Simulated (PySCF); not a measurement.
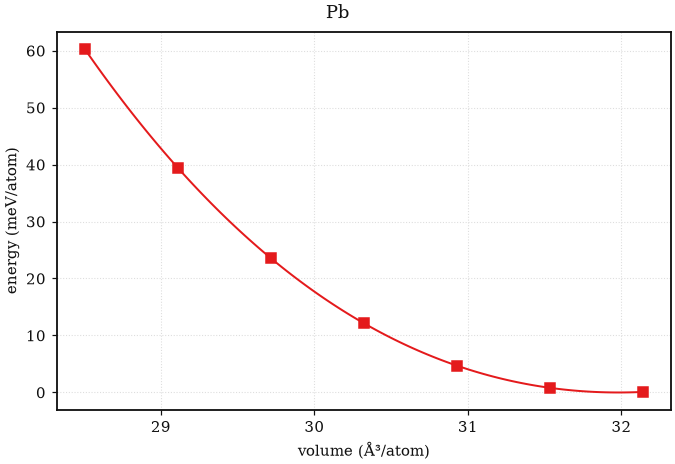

The figure shows the energy against volume for Pb, space group Fm-3m (No. 225).

Cell as given: a = 3.500 Å, b = 3.500 Å, c = 3.500 Å, α = 60.00°, β = 60.00°, γ = 60.00°; 1 atom.

Method: periodic DFT in Gaussian orbitals, no spin polarisation; energies at scaled volumes of the given cell, shape and fractions fixed, counted from the fit's minimum, third-order Birch-Murnaghan fit (PySCF 2.14.0). Level: PBE.

| setting | value |
| --- | --- |
| k mesh | 9×9×9 |
| occupations | Fermi–Dirac |
| smearing width | 0.05 eV |
| potentials | DZVP MOLOPT SR/GTH PBE |
| density cutoff | 58 Ha |
| program settings | basis Pb DZVP-MOLOPT-SR-GTH-q4 |

> Give the fitted equation-of-state parameters.

A third-order Birch–Murnaghan fit gives V0 = 31.98 Å³/atom, B0 = 40.8 GPa and B′ = 4.9.

Note: spin-orbit coupling left out, heavy elements.

Run time: the PySCF run behind this took 6.2 min on 4 threads of Intel Xeon Platinum 8488C (Sapphire Rapids). The host was shared with other jobs, which can slow a run.
